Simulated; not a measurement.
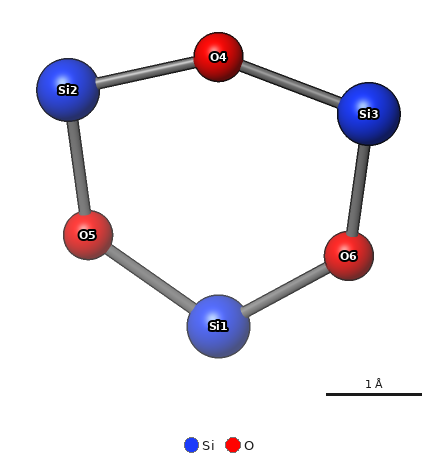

**Figure 1.** The structure as given in the input (ball-and-stick view, seen at a tilt; atoms are numbered from 1 in the order of the input). Bond lengths as drawn: O–Si 1.69 Å.

**Single-point calculation of Si$_{3}$O$_{3}$**

System: Si$_{3}$O$_{3}$, multiplicity 3.
Method: UKS PBE0-D4/def2-TZVP.

The geometry comes from this level: r2SCAN-D4/def2-SVP.

Input file:
```yaml
crystal:
  periodic: [false, false, false]
  atoms:
    - {symbol: Si, position_ang: [0.576617, 1.576875, -0.343805]}
    - {symbol: Si, position_ang: [1.180710, -1.421379, -0.009661]}
    - {symbol: Si, position_ang: [-1.792085, -0.250591, 0.374334]}
    - {symbol: O, position_ang: [-0.482303, -1.318768, 0.287007]}
    - {symbol: O, position_ang: [1.547826, 0.199162, -0.320475]}
    - {symbol: O, position_ang: [-1.030766, 1.214700, 0.012609]}
basis:
  gaussian: {orbitals: def2-TZVP, initial_orbitals: start.molden}
magnetization: {spin_polarized: true, initial_magnetization: 2}
hamiltonian: {xc: pbe0, dispersion: d4}
scf: {omitted_lower_state_checks: [starts]}
output: {orbitals: {seedname: orbitals}}
```

Machine: 4 threads of Arm Neoverse V1, 23 GiB of memory available, shared host.

Launched with:
```bash
dft run in.yaml --threads 4 --pin off --events-out ev --progress --plain --max-ram 4787MiB
```

Log:
```
Functional definition: PBE0
  name "PBE0"
  cite "Adamo & Barone, J. Chem. Phys. 110, 6158 (1999) doi:10.1063/1.478522"
  cite "Perdew, Burke & Ernzerhof, Phys. Rev. Lett. 77, 3865 (1996) doi:10.1103/PhysRevLett.77.3865"
  parent pbe
  parameter a = 0.25
  parameter kappa = 0.804
  parameter beta = 0.06672455060314922
  exchange = (1 - a)*pbe_x(kappa = kappa, mu = beta*pi^2/3) + a*exact_x
  correlation = pbe_c(beta = beta)
these checks for a lower state are left out or cut short: starts
1257 factors; their error is unknown
mean field evaluation 1: about -29757.4478 eV, gradient 1.4e2 eV
mean field evaluation 2: about -29762.6971 eV, gradient 5.9e0 eV
mean field evaluation 4: about -29762.9975 eV, gradient 1.8e-2 eV
mean field evaluation 8: about -29763.1106 eV, gradient 1.5e-5 eV
mean field -29763.11055539 eV, -1093.7741387498 hartree, gradient 1.5e-5 eV, S^2 2.002609; 0 other end points of the search recorded, 0 dependent functions left out
reference -29763.11058502 eV, -1093.7741398386 hartree; 34, 32 occupied and 170, 172 virtual orbitals, 1257 factors
Total energy: -29763.37173403 eV, -1093.7837368877 hartree
Checks for a lower state left out: starts
```

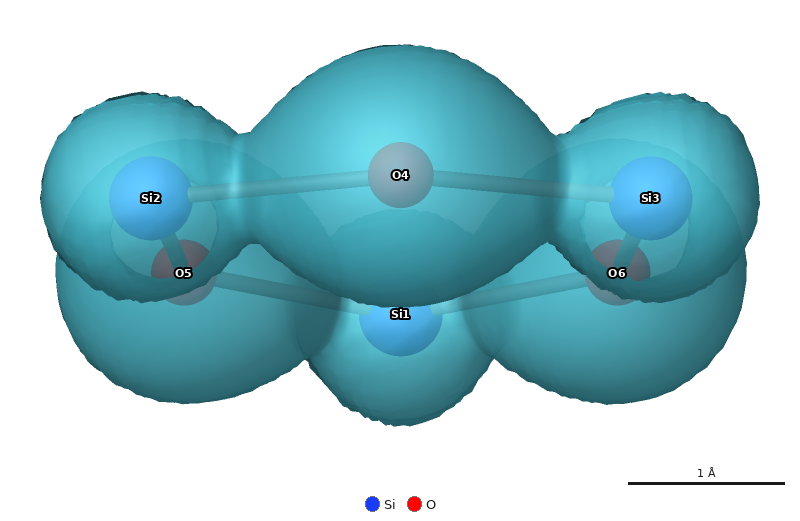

**Figure 2.** Isosurface of the total electron density at 0.6 e/Å³ (cyan), seen from the side. At this value the surface is in one piece. On the grid the lowest density along these lines, outside the cores, is 0.92 e/Å³ (Si–O, 1.69 Å).

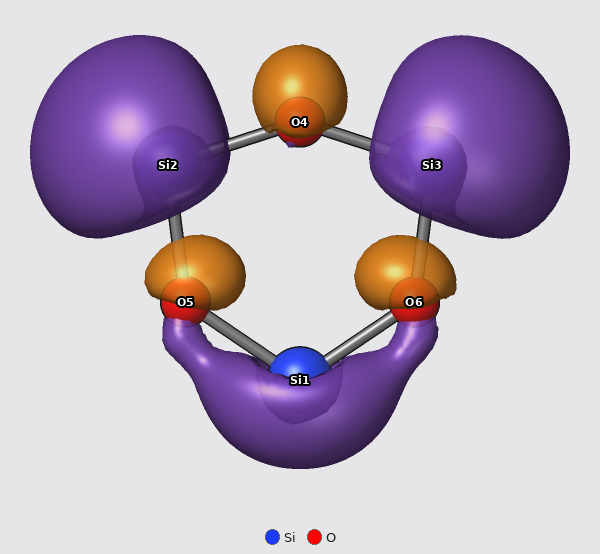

**Figure 3.** The HOMO−1 (β) at ±0.1 Å⁻³ᐟ² (orange and purple are the two phases), seen face on. By Hirshfeld shares it lies mainly on Si2 (35 %), Si3 (35 %) and Si1 (10 %); it is symmetric in the molecular plane (σ or in-plane lone-pair type). Its energy is −8.53 eV.

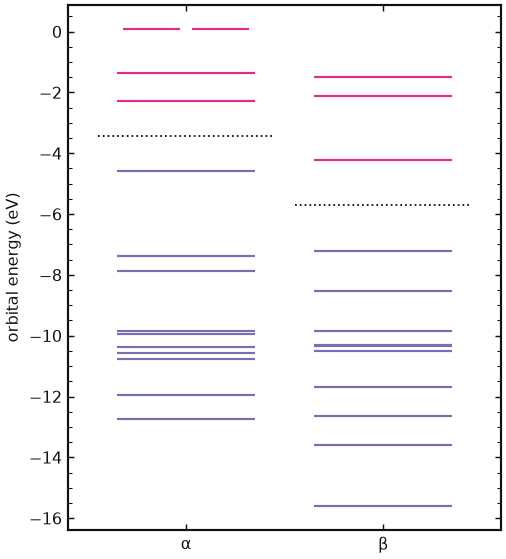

**Figure 4.** Orbital energies near the frontier for α and β spins; the dotted line parts filled from empty levels, and levels within 0.02 eV of each other stand side by side. α: highest filled −4.59 eV, lowest empty −2.27 eV, 2.32 eV apart; β: highest filled −7.21 eV, lowest empty −4.23 eV, 2.98 eV apart.

Summary:

- outcome: converged
- total energy: −29763.3717 eV
- mean-field energy: −29763.1106 eV
- dispersion energy: −0.2611 eV
- ⟨S²⟩: 2.003
- SCF solution under orbital rotations: stable
- HOMO (either spin): −4.59 eV
- LUMO (either spin): −4.23 eV
- wall time: 7 s (CPU time 25 s)
- peak memory: 0.73 GiB
